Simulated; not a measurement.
# Single-point calculation, with input and output: BiTeI

- system: BiTeI (P3m1, 3 atoms in the cell)
- method: DFT, PBE, plane waves, PAW, no spin polarisation

The structure derives from a Materials Project entry. Figures and captions count atoms from 1; the log counts them from 0 in places.

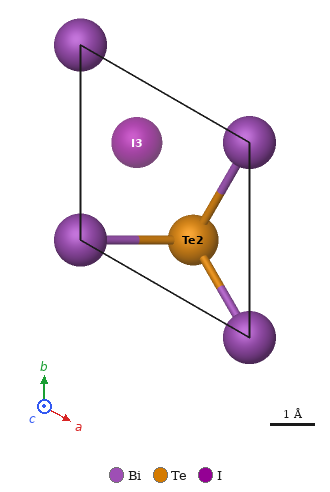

**Figure 1.** The structure as given in the input (ball-and-stick view of the cell of the calculation, along the c axis; atoms are numbered from 1 in the order of the input).

### Key numbers

```json
{"quantity": "outcome", "value": "converged"}
{"quantity": "space group (tolerance 0.01 Å)", "value": "P3m1 (156)"}
{"quantity": "electrons treated", "value": "48"}
{"quantity": "free energy", "value": "−26890.5380 eV"}
{"quantity": "Fermi energy", "value": "4.643 eV"}
{"quantity": "gap on the k-point mesh", "value": "1.55 eV"}
{"quantity": "gap on the band path", "value": "1.32 eV"}
{"quantity": "pressure", "value": "0.00 GPa"}
{"quantity": "largest force (length of the vector)", "value": "under 0.001 eV/Å"}
{"quantity": "hardware", "value": "1 thread of AMD EPYC (Zen 3), 64 GiB of memory available, shared host"}
{"quantity": "wall time", "value": "97 s"}
{"quantity": "peak memory", "value": "0.6 GiB"}
```

### Notes

These settings are looser than, or depart from, a standard set-up, so the numbers are not reference values for this system. Spin–orbit coupling is left out, which matters for Bi.

### Input file
```yaml
crystal:
  lattice:
    - [4.4471045828, 0.0, 0.0]
    - [-2.2235522914, 3.851305542, 0.0]
    - [0.0, 0.0, 7.8440541225]
  atoms:
    - { symbol: Bi, position: [0.0, 0.0, 0.922467152] }
    - { symbol: Te, position: [0.6666666667, 0.3333333333, 0.7103692237] }
    - { symbol: I, position: [0.3333333333, 0.6666666667, 0.1864636143] }
basis:
  ecutwfc: 420
kpoints:
  mp_grid: { grid: [3, 3, 2] }
  band_path:
    path:
      - [[0.0, 0.0, 0.0], [0.5, 0.0, 0.0], [0.33333333, 0.33333333, 0.0], [0.0, 0.0, 0.0], [0.0, 0.0, 0.5], [0.5, 0.0, 0.5], [0.33333333, 0.33333333, 0.5], [0.0, 0.0, 0.5]]
      - [[0.5, 0.0, 0.5], [0.5, 0.0, 0.0]]
      - [[0.33333333, 0.33333333, 0.5], [0.33333333, 0.33333333, 0.0]]
    npoints: 14
hamiltonian:
  xc: pbe
scf:
  occupations: { method: fixed }
  n_extra_bands: 7
output:
  forces: true
  stress: true
  eigenvalues: true
  populations: true
  dos: { projected: true, de: 0.02, nscf_kmesh: { grid: [5, 5, 3] } }
  bader: true
  write_density: true
  write_potential: true
  elf: true
  volumetric_format: npy
```

Command:
```bash
dft run input.yaml --threads 1 --pin off --max-ram 2560MiB --backend cpu --events-out ev --progress --plain --runs-dir out
```

### Log
```
scf.n_extra_bands = 7 over 24 filled bands (N_el = 48.0): the run solves 31 bands
Engine: dft, x86_64-unknown-linux-gnu
Pseudopotentials: kind: paw
Pseudopotential: Bi, paw, valence charge 15, recommended cutoff 420 eV (normal), Bi.paw
Pseudopotential: Te, paw, valence charge 16, recommended cutoff 420 eV (normal), Te.paw
Pseudopotential: I, paw, valence charge 17, recommended cutoff 420 eV (normal), I.paw
Functional definition: PBE
  parameter kappa = 0.804
  parameter beta = 0.06672455060314922
  exchange = pbe_x(kappa = kappa, mu = beta*pi^2/3)
  correlation = pbe_c(beta = beta)
Crystal: 3 atoms, lattice volume = 134.346 Å³
Basis set: ecut = 420 eV, 2637 PW (Γ), exchange–correlation on 60×60×108 points (8 copies of the dense FFT grid, shifted against one another)
Bands: 31, of which v1, the nominal top of the filled ones, is band 24 counted from 1 (23 counted from 0)
Symmetry: 6 space group operations
Space group: P3m1 (ITA 156), of the structure as read, at distance tolerance 5.1e-5 Å
k-points: 6 of 18 (time reversal used)
Non-local potential: Bi, projectors of the file, l = 0: 2, l = 1: 2, l = 2: 2, l = 3: 2
Non-local potential: Te, projectors of the file, l = 0: 2, l = 1: 2, l = 2: 2, l = 3: 2
Non-local potential: I, projectors of the file, l = 0: 2, l = 1: 2, l = 2: 2, l = 3: 2
PAW form: soft (Blöchl's): semilocal exchange-correlation on the pseudo side does not see the compensation charge
PAW one-centre angular grid: Bi, 590 points (default); XC on 64 Gauss nodes
PAW one-centre angular grid: Te, 590 points (default); XC on 64 Gauss nodes
PAW one-centre angular grid: I, 590 points (default); XC on 64 Gauss nodes
Initial density: superposition of atomic densities (neutral atoms: chi_scale 0, normalization atom), corrected by the library's trained network
Initial wavefunctions: pseudopotential atomic-orbital guess
Functional: x = pbe(κ = 0.804, μ = 0.2195149727645171), c = pbe(β = 0.06672455060314922)
SCF iter   1: F=—  HF=-26890.539741 eV  |F-HF|=—  |Δ(HF+E_count)|=         —  Δρ=1.34e-3  dr2=3.39e-3  ethr=1.77e-3  ⟨swp⟩=5.8  Hψ=701  notcnv=0  defer=27
preconditioner: auto → Resta (q_TF=auto, 2.298 Å⁻¹)  ε∞=2.9  [insulator: Δε(μ)=1.551 eV  Ē_g=9.842 eV  n_scr=34 (ndim 8)  ℏωp=13.6 eV  f_vac=0.190  ε∞_Penn≈2.9]
SCF iter   2: F=—  HF=-26890.537769 eV  |F-HF|=—  |Δ(HF+E_count)|=   1.97e-3  Δρ=6.53e-4  dr2=6.48e-4  ethr=7.07e-6  ⟨swp⟩=2.8  Hψ=403  notcnv=0  defer=28
SCF iter   3: F=—  HF=-26890.537941 eV  |F-HF|=—  |Δ(HF+E_count)|=   1.72e-4  Δρ=2.48e-4  dr2=8.67e-5  ethr=1.35e-6  ⟨swp⟩=3.0  Hψ=330  notcnv=0  defer=28
SCF iter   4: F=—  HF=-26890.538012 eV  |F-HF|=—  |Δ(HF+E_count)|=   7.17e-5  Δρ=8.05e-5  dr2=1.31e-5  ethr=1.81e-7  ⟨swp⟩=2.0  Hψ=226  notcnv=0  defer=27
SCF iter   5: F=—  HF=-26890.538029 eV  |F-HF|=—  |Δ(HF+E_count)|=   1.69e-5  Δρ=3.26e-5  dr2=3.63e-6  ethr=2.72e-8  ⟨swp⟩=2.8  Hψ=297  notcnv=0  defer=27
SCF iter   6: F=—  HF=-26890.538032 eV  |F-HF|=—  |Δ(HF+E_count)|=   2.22e-6  Δρ=1.19e-5  dr2=4.11e-7  ethr=7.56e-9  ⟨swp⟩=2.0  Hψ=214  notcnv=0  defer=27
SCF iter   7: F=-26890.538033 eV  HF=-26890.538032 eV  |F-HF|=5.10e-8  |Δ(HF+E_count)|=   8.30e-7  Δρ=4.63e-6  dr2=6.19e-8  ethr=2.08e-10  ⟨swp⟩=20.5  Hψ=1869  notcnv=0
SCF 1 converged in 7 iterations: F = -26890.538033 eV  dr2 = 6.19e-8
  greatest PAW one-centre occupation: 0.999 electrons in one spin orbital (limit 2), on the I atom at site 2 (counted from 0), in its partial waves of l = 2
NSCF: frozen V_eff on 129 k-points
NSCF: frozen V_eff on 12 k-points
SCF converged after 7 iterations
Free energy (F): -26890.538033 eV
Harris-Foulkes:  -26890.538032 eV  (|F-HF|=5.10e-8)
Internal energy: -26890.538033 eV  (E = F + TS)
E sigma→0 (E₀):  -26890.538033 eV
Fermi energy:    4.643196 eV
--- Per-component energies (eV) ---
  E_band       = -872.630519
  E_kinetic    = 668.654239
  E_local      = -6014.601223  (includes V_loc(G=0)·N_el)
  E_nonlocal   = 160.180115
  E_hartree    = 2885.395054
  E_xc         = -403.065719
  E_vxc        = -375.858606  (∫ρ·V_xc dr)
  E_paw        = -20140.959399  (= ΣΔE_a)
  E_vpaw       = -1081.798948  (= ΣTr[D̂ρ^β])
  E_aug_tail   = -0.000636  (compensation charges beyond the density's cutoff)
  E_ewald      = -4046.140463
  E_smearing   = -0.000000  (= −TS)
  E_closure    = 0.000000  (closes the sum)
  Σ components = -26890.538033   (vs F -26890.538033, Δ=0.00e0)
--- Forces (eV/Å), atoms counted from 1 ---
  atom   1  Bi     0.00000000    -0.00000000    -0.00027346
  atom   2  Te     0.00000000     0.00000000     0.00038352
  atom   3  I      0.00000000    -0.00000000     0.00003296
  max |Σ_I F_I| component: 1.43e-4 eV/Å
--- Stress (GPa, compression-positive) ---
       -0.000621       0.000000      -0.000000
        0.000000      -0.000621       0.000000
       -0.000000       0.000000      -0.001189
  P = ⅓ Tr σ = -0.0008 GPa (-0.008 kbar)
--- Band table (eV; the first three rows and the last of 6) ---
  k-point 0: bands = ["-39.1922", "-39.1780", "-39.1780", "-39.1344", "-39.1344", "-30.9192", "-30.9192", "-30.8960", "-30.8960", "-30.8867", "-17.6701", "-17.6600", "-17.6600", "-17.6448", "-17.6448", "-7.6359", "-6.2818", "-3.1912", "3.2774", "3.7531", "3.7531", "4.3283", "4.3283", "4.3325", "6.3614", "7.0817", "7.0817", "10.4864", "11.4303", "12.2022", "12.2022"]
  k-point 1: bands = ["-39.1922", "-39.1780", "-39.1780", "-39.1344", "-39.1344", "-30.9192", "-30.9192", "-30.8960", "-30.8960", "-30.8868", "-17.6702", "-17.6600", "-17.6600", "-17.6448", "-17.6448", "-7.6148", "-6.3355", "-3.1150", "2.9781", "3.7358", "3.7358", "4.3653", "4.3653", "4.6432", "6.1912", "7.0257", "7.0257", "11.0915", "11.7196", "12.0261", "12.0261"]
  k-point 2: bands = ["-39.1921", "-39.1781", "-39.1780", "-39.1343", "-39.1341", "-30.9192", "-30.9185", "-30.8962", "-30.8960", "-30.8864", "-17.6687", "-17.6655", "-17.6611", "-17.6452", "-17.6362", "-7.0119", "-5.9403", "-3.9937", "1.5845", "2.4894", "2.7801", "3.8255", "4.2213", "4.3502", "6.9284", "7.8467", "8.3047", "10.0799", "12.0545", "12.1767", "13.4093"]
  k-point 5: bands = ["-39.1921", "-39.1781", "-39.1780", "-39.1342", "-39.1342", "-30.9187", "-30.9186", "-30.8961", "-30.8961", "-30.8862", "-17.6680", "-17.6652", "-17.6634", "-17.6402", "-17.6383", "-6.6184", "-5.3354", "-4.9361", "1.4070", "1.8783", "1.8973", "3.8337", "4.0412", "4.4420", "7.5273", "7.9424", "8.3102", "11.6766", "11.9838", "11.9890", "12.3578"]
--- Löwdin populations: 3 sites ---
  site symbol       q [e]
     0     Bi     14.5041
     1     Te     16.1628
     2      I     17.2285
  spilling = 0.002180 (of n_electrons = 48.000000)
--- Bader charges: 3 sites ---
  site symbol  charge [e]  shift [e]
     0     Bi      0.8584     0.0000
     1     Te     -0.4248     0.0000
     2      I     -0.4336     0.0000
  estimated error of the sums over rays = 3.6e-4 e
```

### File bader_charges.tsv
```
# site	symbol	x_ang	y_ang	z_ang	partial_charge_e	electrons	volume_ang3	relative_density_drop	shared_charge_e	partial_wave_shift_e
# quadrature_error_electrons = 3.6e-4
0	Bi	0.0000	0.0000	7.2359	0.85844	82.14156	27.64	-	0.85844	0.00000
1	Te	2.2236	1.2838	5.5722	-0.42481	52.42481	49.89	-	-0.42481	0.00000
2	I	0.0000	2.5675	1.4626	-0.43363	53.43363	52.20	-	-0.43363	0.00000
```
